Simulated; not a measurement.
# Atoms in K₂SeO₄

K₂SeO₄ (space group Pnma, No. 62); a = 7.639 Å, b = 5.999 Å and c = 10.415 Å. Cell and atoms were relaxed with PBEsol.

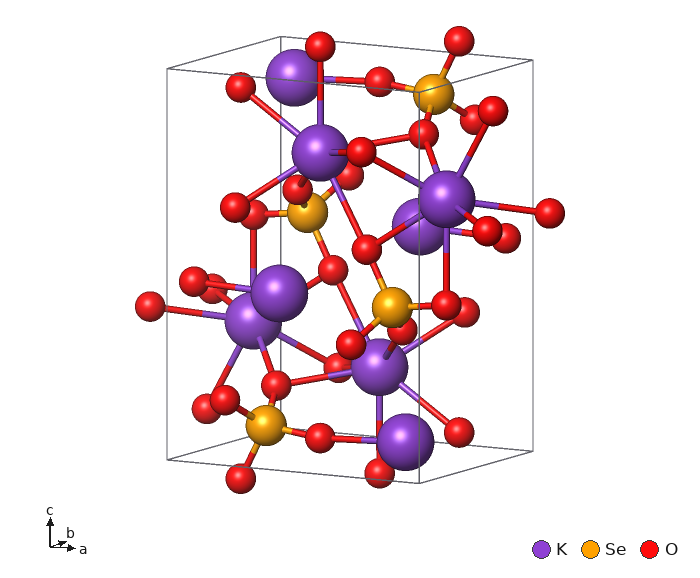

The frame is the conventional cell. Atoms beyond the cell are drawn where they complete the neighbours of those inside.

Of the 8 K atoms in the cell, 4 have seven O neighbours, 2.69–2.86 Å away. The other 4 have one O neighbour, 2.58 Å away. Around each Se lie four O, at the corners of a tetrahedron, 1.65–1.67 Å away. No two SeO₄ tetrahedra have an atom in common. Each O is bound to two K and one Se. The bonds link all atoms into one three-dimensional net.

With 4 formula units in a cell of 477.2 Å³ the density is 3.08 g/cm³. Whether K₂SeO₄ takes this structure at room conditions isn't tested here.

The run (cell relaxation, PBEsol, K2SeO4, 28 atoms, k-mesh 4×5×3, cutoff 420 eV) took 2.3 min on 4 threads of Intel Xeon Platinum 8488C (Sapphire Rapids), shared host.
